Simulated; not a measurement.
Run report: AlH₄S₂ (charge +1), molecular dynamics (part 1 of 2)

System: AlH₄S₂, charge +1.
Method: RKS PBE0-D4/def2-SVP.

Figures and captions count atoms from 1; the log counts them from 0 in places.

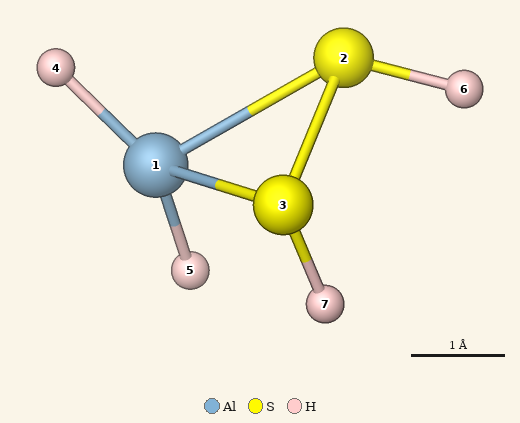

Fig. 1: The structure as given in the input (ball-and-stick view, seen at a tilt; atoms are numbered from 1 in the order of the input). Sticks mark near contacts.

**Summary**

- outcome: finished
- mean temperature over the second half: 423 K
- trajectory: 80 steps, 20 fs
- ensemble: nvt_langevin
- temperature in the input: 700 K
- time step: 0.25 fs
- potential energy (last step): −28305.5257 eV
- mean-field energy (last step): −28305.3953 eV
- dispersion energy (last step): −0.1304 eV
- SCF solution under orbital rotations (last step): stable
- largest force (length of the vector) (last step): 1.935 eV/Å
- hardware: 1 CPU thread, shared host
- wall time: 2.4 min
- peak memory: 0.18 GiB

**Remarks**

So short a trajectory is not equilibrated. The logged temperature at the start can lie below the typed one, since it is counted over all degrees of freedom. The mean temperature stays far from the 700 K of the thermostat over the second half: the run isn't equilibrated.

**The input**
```yaml
crystal:
  periodic: [false, false, false]
  atoms:
    - {symbol: Al, position_ang: [-0.808030, 0.052540, -0.949120]}
    - {symbol: S, position_ang: [-0.332190, -0.017340, 1.444540]}
    - {symbol: S, position_ang: [1.008650, -1.115490, 0.211850]}
    - {symbol: H, position_ang: [-2.083560, -0.769150, -1.053900]}
    - {symbol: H, position_ang: [-0.115280, 1.253840, -1.570080]}
    - {symbol: H, position_ang: [0.553730, 0.684700, 2.180870]}
    - {symbol: H, position_ang: [1.776670, -0.089090, -0.264170]}
basis:
  gaussian: {orbitals: def2-SVP}
total_charge: 1
hamiltonian: {xc: pbe0, dispersion: d4}
md: {n_steps: 80, timestep: 0.25, temperature: 700, ensemble: nvt_langevin, seed: 586, friction: 0.002, initial_velocities: maxwell_boltzmann}
```

Launch command:
```bash
dft run in.yaml --threads 1 --pin off --events-out ev --progress --plain --max-ram 4352MiB
```

**Output**
```
Functional definition: PBE0
  name "PBE0"
  cite "Adamo & Barone, J. Chem. Phys. 110, 6158 (1999) doi:10.1063/1.478522"
  cite "Perdew, Burke & Ernzerhof, Phys. Rev. Lett. 77, 3865 (1996) doi:10.1103/PhysRevLett.77.3865"
  parent pbe
  parameter a = 0.25
  parameter kappa = 0.804
  parameter beta = 0.06672455060314922
  exchange = (1 - a)*pbe_x(kappa = kappa, mu = beta*pi^2/3) + a*exact_x
  correlation = pbe_c(beta = beta)
738 factors; integrals over basis functions are off by at most 3.6e-4 eV
mean field evaluation 1: about -28304.6802 eV, gradient 1.6e1 eV
mean field evaluation 2: about -28305.1134 eV, gradient 1.2e1 eV
mean field evaluation 4: about -28305.4915 eV, gradient 3.8e-1 eV
mean field evaluation 8: about -28305.4922 eV, gradient 4.3e-2 eV
mean field -28305.49223447 eV, -1040.2076534650 hartree, gradient 2.7e-5 eV, S^2 0.000000; 0 other end points of the search recorded, 0 dependent functions left out
the calculation of the forces begins
reference -28305.49226102 eV, -1040.2076544407 hartree; 24, 24 occupied and 50, 50 virtual orbitals, 738 factors
md step     0: t =     0.00 fs  T =   600.0 K  F+E_penalty+E_count = -28305.62097343 eV  E_kin = 0.542892 eV  (24 SCF iters)
these checks for a lower state are left out or cut short: starts, cluster_reference, orbital_swaps, neighbouring_geometries, increment
738 factors; integrals over basis functions are off by at most 3.6e-4 eV
mean field evaluation 16: about -28305.4900 eV, gradient 3.6e-1 eV
mean field -28305.49015402 eV, -1040.2075770099 hartree, gradient 1.5e-5 eV, S^2 0.000000; 0 other end points of the search recorded, 0 dependent functions left out
the calculation of the forces begins
reference -28305.49018056 eV, -1040.2075779854 hartree; 24, 24 occupied and 50, 50 virtual orbitals, 738 factors
md step     1: t =     0.25 fs  T =   582.8 K  F+E_penalty+E_count = -28305.61891579 eV  E_kin = 0.527290 eV  (22 SCF iters)
[... from here on the SCF iterations and repeated set-up lines of each step are left out, up to the last step ...]
md step     2: t =     0.50 fs  T =   580.4 K  F+E_penalty+E_count = -28305.61683589 eV  E_kin = 0.525149 eV  (22 SCF iters)
md step     3: t =     0.75 fs  T =   575.1 K  F+E_penalty+E_count = -28305.61457218 eV  E_kin = 0.520364 eV  (22 SCF iters)
md step     4: t =     1.00 fs  T =   570.3 K  F+E_penalty+E_count = -28305.61234704 eV  E_kin = 0.516058 eV  (22 SCF iters)
md step     5: t =     1.25 fs  T =   567.4 K  F+E_penalty+E_count = -28305.60999639 eV  E_kin = 0.513358 eV  (22 SCF iters)
md step     6: t =     1.50 fs  T =   569.0 K  F+E_penalty+E_count = -28305.60761487 eV  E_kin = 0.514826 eV  (22 SCF iters)
md step     7: t =     1.75 fs  T =   571.6 K  F+E_penalty+E_count = -28305.60518996 eV  E_kin = 0.517210 eV  (21 SCF iters)
md step     8: t =     2.00 fs  T =   580.1 K  F+E_penalty+E_count = -28305.60285969 eV  E_kin = 0.524881 eV  (22 SCF iters)
md step     9: t =     2.25 fs  T =   577.1 K  F+E_penalty+E_count = -28305.60102128 eV  E_kin = 0.522134 eV  (22 SCF iters)
md step    10: t =     2.50 fs  T =   573.0 K  F+E_penalty+E_count = -28305.59972519 eV  E_kin = 0.518449 eV  (22 SCF iters)
md step    11: t =     2.75 fs  T =   576.7 K  F+E_penalty+E_count = -28305.59879672 eV  E_kin = 0.521832 eV  (22 SCF iters)
md step    12: t =     3.00 fs  T =   578.5 K  F+E_penalty+E_count = -28305.59818833 eV  E_kin = 0.523394 eV  (22 SCF iters)
md step    13: t =     3.25 fs  T =   592.7 K  F+E_penalty+E_count = -28305.59770120 eV  E_kin = 0.536314 eV  (22 SCF iters)
md step    14: t =     3.50 fs  T =   600.6 K  F+E_penalty+E_count = -28305.59685730 eV  E_kin = 0.543468 eV  (22 SCF iters)
md step    15: t =     3.75 fs  T =   600.7 K  F+E_penalty+E_count = -28305.59549222 eV  E_kin = 0.543521 eV  (22 SCF iters)
md step    16: t =     4.00 fs  T =   595.5 K  F+E_penalty+E_count = -28305.59390677 eV  E_kin = 0.538843 eV  (22 SCF iters)
md step    17: t =     4.25 fs  T =   574.1 K  F+E_penalty+E_count = -28305.59214752 eV  E_kin = 0.519479 eV  (22 SCF iters)
md step    18: t =     4.50 fs  T =   566.1 K  F+E_penalty+E_count = -28305.58994110 eV  E_kin = 0.512179 eV  (22 SCF iters)
md step    19: t =     4.75 fs  T =   570.4 K  F+E_penalty+E_count = -28305.58729249 eV  E_kin = 0.516127 eV  (22 SCF iters)
md step    20: t =     5.00 fs  T =   568.3 K  F+E_penalty+E_count = -28305.58418235 eV  E_kin = 0.514240 eV  (22 SCF iters)
md step    21: t =     5.25 fs  T =   555.7 K  F+E_penalty+E_count = -28305.58050409 eV  E_kin = 0.502816 eV  (25 SCF iters)
md step    22: t =     5.50 fs  T =   558.2 K  F+E_penalty+E_count = -28305.57652061 eV  E_kin = 0.505082 eV  (22 SCF iters)
md step    23: t =     5.75 fs  T =   547.8 K  F+E_penalty+E_count = -28305.57223898 eV  E_kin = 0.495629 eV  (22 SCF iters)
md step    24: t =     6.00 fs  T =   530.5 K  F+E_penalty+E_count = -28305.56765885 eV  E_kin = 0.480035 eV  (22 SCF iters)
md step    25: t =     6.25 fs  T =   510.0 K  F+E_penalty+E_count = -28305.56294961 eV  E_kin = 0.461414 eV  (22 SCF iters)
md step    26: t =     6.50 fs  T =   512.6 K  F+E_penalty+E_count = -28305.55772380 eV  E_kin = 0.463828 eV  (22 SCF iters)
md step    27: t =     6.75 fs  T =   502.3 K  F+E_penalty+E_count = -28305.55196991 eV  E_kin = 0.454500 eV  (22 SCF iters)
md step    28: t =     7.00 fs  T =   490.7 K  F+E_penalty+E_count = -28305.54595145 eV  E_kin = 0.444007 eV  (22 SCF iters)
md step    29: t =     7.25 fs  T =   492.1 K  F+E_penalty+E_count = -28305.53975318 eV  E_kin = 0.445246 eV  (22 SCF iters)
md step    30: t =     7.50 fs  T =   487.1 K  F+E_penalty+E_count = -28305.53358350 eV  E_kin = 0.440769 eV  (22 SCF iters)
md step    31: t =     7.75 fs  T =   481.6 K  F+E_penalty+E_count = -28305.52766339 eV  E_kin = 0.435748 eV  (22 SCF iters)
md step    32: t =     8.00 fs  T =   474.3 K  F+E_penalty+E_count = -28305.52210951 eV  E_kin = 0.429140 eV  (22 SCF iters)
md step    33: t =     8.25 fs  T =   467.8 K  F+E_penalty+E_count = -28305.51693196 eV  E_kin = 0.423294 eV  (22 SCF iters)
md step    34: t =     8.50 fs  T =   462.3 K  F+E_penalty+E_count = -28305.51230715 eV  E_kin = 0.418341 eV  (22 SCF iters)
md step    35: t =     8.75 fs  T =   454.1 K  F+E_penalty+E_count = -28305.50834878 eV  E_kin = 0.410915 eV  (22 SCF iters)
md step    36: t =     9.00 fs  T =   451.9 K  F+E_penalty+E_count = -28305.50500872 eV  E_kin = 0.408896 eV  (22 SCF iters)
md step    37: t =     9.25 fs  T =   466.6 K  F+E_penalty+E_count = -28305.50236873 eV  E_kin = 0.422220 eV  (22 SCF iters)
md step    38: t =     9.50 fs  T =   462.3 K  F+E_penalty+E_count = -28305.50018794 eV  E_kin = 0.418276 eV  (22 SCF iters)
md step    39: t =     9.75 fs  T =   457.8 K  F+E_penalty+E_count = -28305.49839551 eV  E_kin = 0.414236 eV  (22 SCF iters)
md step    40: t =    10.00 fs  T =   443.7 K  F+E_penalty+E_count = -28305.49710705 eV  E_kin = 0.401482 eV  (22 SCF iters)
md step    41: t =    10.25 fs  T =   435.4 K  F+E_penalty+E_count = -28305.49608762 eV  E_kin = 0.393955 eV  (22 SCF iters)
md step    42: t =    10.50 fs  T =   434.7 K  F+E_penalty+E_count = -28305.49576391 eV  E_kin = 0.393331 eV  (22 SCF iters)
md step    43: t =    10.75 fs  T =   442.4 K  F+E_penalty+E_count = -28305.49662080 eV  E_kin = 0.400251 eV  (22 SCF iters)
md step    44: t =    11.00 fs  T =   448.5 K  F+E_penalty+E_count = -28305.49833658 eV  E_kin = 0.405805 eV  (25 SCF iters)
md step    45: t =    11.25 fs  T =   449.2 K  F+E_penalty+E_count = -28305.50060895 eV  E_kin = 0.406433 eV  (22 SCF iters)
md step    46: t =    11.50 fs  T =   437.2 K  F+E_penalty+E_count = -28305.50333440 eV  E_kin = 0.395560 eV  (22 SCF iters)
md step    47: t =    11.75 fs  T =   431.6 K  F+E_penalty+E_count = -28305.50637953 eV  E_kin = 0.390560 eV  (22 SCF iters)
md step    48: t =    12.00 fs  T =   433.5 K  F+E_penalty+E_count = -28305.50997339 eV  E_kin = 0.392263 eV  (22 SCF iters)
md step    49: t =    12.25 fs  T =   429.1 K  F+E_penalty+E_count = -28305.51410811 eV  E_kin = 0.388266 eV  (22 SCF iters)
md step    50: t =    12.50 fs  T =   429.6 K  F+E_penalty+E_count = -28305.51839316 eV  E_kin = 0.388729 eV  (22 SCF iters)
md step    51: t =    12.75 fs  T =   432.3 K  F+E_penalty+E_count = -28305.52264453 eV  E_kin = 0.391173 eV  (22 SCF iters)
md step    52: t =    13.00 fs  T =   433.2 K  F+E_penalty+E_count = -28305.52668169 eV  E_kin = 0.391992 eV  (21 SCF iters)
md step    53: t =    13.25 fs  T =   437.9 K  F+E_penalty+E_count = -28305.53033841 eV  E_kin = 0.396232 eV  (25 SCF iters)
md step    54: t =    13.50 fs  T =   444.0 K  F+E_penalty+E_count = -28305.53343010 eV  E_kin = 0.401735 eV  (26 SCF iters)
md step    55: t =    13.75 fs  T =   430.8 K  F+E_penalty+E_count = -28305.53578018 eV  E_kin = 0.389816 eV  (26 SCF iters)
md step    56: t =    14.00 fs  T =   432.4 K  F+E_penalty+E_count = -28305.53737760 eV  E_kin = 0.391287 eV  (26 SCF iters)
md step    57: t =    14.25 fs  T =   429.4 K  F+E_penalty+E_count = -28305.53816316 eV  E_kin = 0.388490 eV  (26 SCF iters)
md step    58: t =    14.50 fs  T =   421.8 K  F+E_penalty+E_count = -28305.53813193 eV  E_kin = 0.381671 eV  (26 SCF iters)
md step    59: t =    14.75 fs  T =   419.4 K  F+E_penalty+E_count = -28305.53741431 eV  E_kin = 0.379437 eV  (26 SCF iters)
md step    60: t =    15.00 fs  T =   431.5 K  F+E_penalty+E_count = -28305.53577640 eV  E_kin = 0.390463 eV  (26 SCF iters)
md step    61: t =    15.25 fs  T =   428.9 K  F+E_penalty+E_count = -28305.53319735 eV  E_kin = 0.388064 eV  (26 SCF iters)
md step    62: t =    15.50 fs  T =   429.2 K  F+E_penalty+E_count = -28305.53000962 eV  E_kin = 0.388393 eV  (26 SCF iters)
md step    63: t =    15.75 fs  T =   431.4 K  F+E_penalty+E_count = -28305.52614559 eV  E_kin = 0.390373 eV  (26 SCF iters)
md step    64: t =    16.00 fs  T =   430.8 K  F+E_penalty+E_count = -28305.52184269 eV  E_kin = 0.389752 eV  (26 SCF iters)
md step    65: t =    16.25 fs  T =   420.5 K  F+E_penalty+E_count = -28305.51752652 eV  E_kin = 0.380457 eV  (24 SCF iters)
md step    66: t =    16.50 fs  T =   408.7 K  F+E_penalty+E_count = -28305.51347891 eV  E_kin = 0.369827 eV  (25 SCF iters)
md step    67: t =    16.75 fs  T =   413.3 K  F+E_penalty+E_count = -28305.51003105 eV  E_kin = 0.373995 eV  (26 SCF iters)
md step    68: t =    17.00 fs  T =   411.5 K  F+E_penalty+E_count = -28305.50710580 eV  E_kin = 0.372371 eV  (26 SCF iters)
md step    69: t =    17.25 fs  T =   403.8 K  F+E_penalty+E_count = -28305.50455895 eV  E_kin = 0.365353 eV  (26 SCF iters)
md step    70: t =    17.50 fs  T =   407.0 K  F+E_penalty+E_count = -28305.50249047 eV  E_kin = 0.368291 eV  (26 SCF iters)
md step    71: t =    17.75 fs  T =   406.6 K  F+E_penalty+E_count = -28305.50105802 eV  E_kin = 0.367932 eV  (26 SCF iters)
md step    72: t =    18.00 fs  T =   402.2 K  F+E_penalty+E_count = -28305.50061009 eV  E_kin = 0.363935 eV  (26 SCF iters)
md step    73: t =    18.25 fs  T =   395.3 K  F+E_penalty+E_count = -28305.50131599 eV  E_kin = 0.357685 eV  (26 SCF iters)
md step    74: t =    18.50 fs  T =   402.9 K  F+E_penalty+E_count = -28305.50311494 eV  E_kin = 0.364534 eV  (26 SCF iters)
md step    75: t =    18.75 fs  T =   403.6 K  F+E_penalty+E_count = -28305.50589147 eV  E_kin = 0.365184 eV  (26 SCF iters)
md step    76: t =    19.00 fs  T =   406.7 K  F+E_penalty+E_count = -28305.50930560 eV  E_kin = 0.367982 eV  (26 SCF iters)
md step    77: t =    19.25 fs  T =   407.0 K  F+E_penalty+E_count = -28305.51309885 eV  E_kin = 0.368256 eV  (26 SCF iters)
md step    78: t =    19.50 fs  T =   409.6 K  F+E_penalty+E_count = -28305.51736689 eV  E_kin = 0.370613 eV  (26 SCF iters)
md step    79: t =    19.75 fs  T =   400.3 K  F+E_penalty+E_count = -28305.52178810 eV  E_kin = 0.362203 eV  (26 SCF iters)
these checks for a lower state are left out or cut short: starts, cluster_reference, orbital_swaps, neighbouring_geometries, increment
738 factors; integrals over basis functions are off by at most 4.3e-4 eV
mean field -28305.39530080 eV, -1040.2040912185 hartree, gradient 2.1e-5 eV, S^2 0.000000; 0 other end points of the search recorded, 0 dependent functions left out
the calculation of the forces begins
reference -28305.39532684 eV, -1040.2040921753 hartree; 24, 24 occupied and 50, 50 virtual orbitals, 738 factors
738 factors; integrals over basis functions are off by at most 4.3e-4 eV
mean field evaluation 576: about -28304.9366 eV, gradient 1.3e1 eV
mean field -28305.39530080 eV, -1040.2040912185 hartree, gradient 2.1e-5 eV, S^2 0.000000; 1 other end points of the search recorded, 0 dependent functions left out
the calculation of the forces begins
reference -28305.39532684 eV, -1040.2040921753 hartree; 24, 24 occupied and 50, 50 virtual orbitals, 738 factors
md step    80: t =    20.00 fs  T =   397.5 K  F+E_penalty+E_count = -28305.52571004 eV  E_kin = 0.359650 eV  (24 SCF iters)
```

Hardware: one thread of Intel Xeon at 2.3 GHz. The machine was shared with other jobs. The program was a development build.
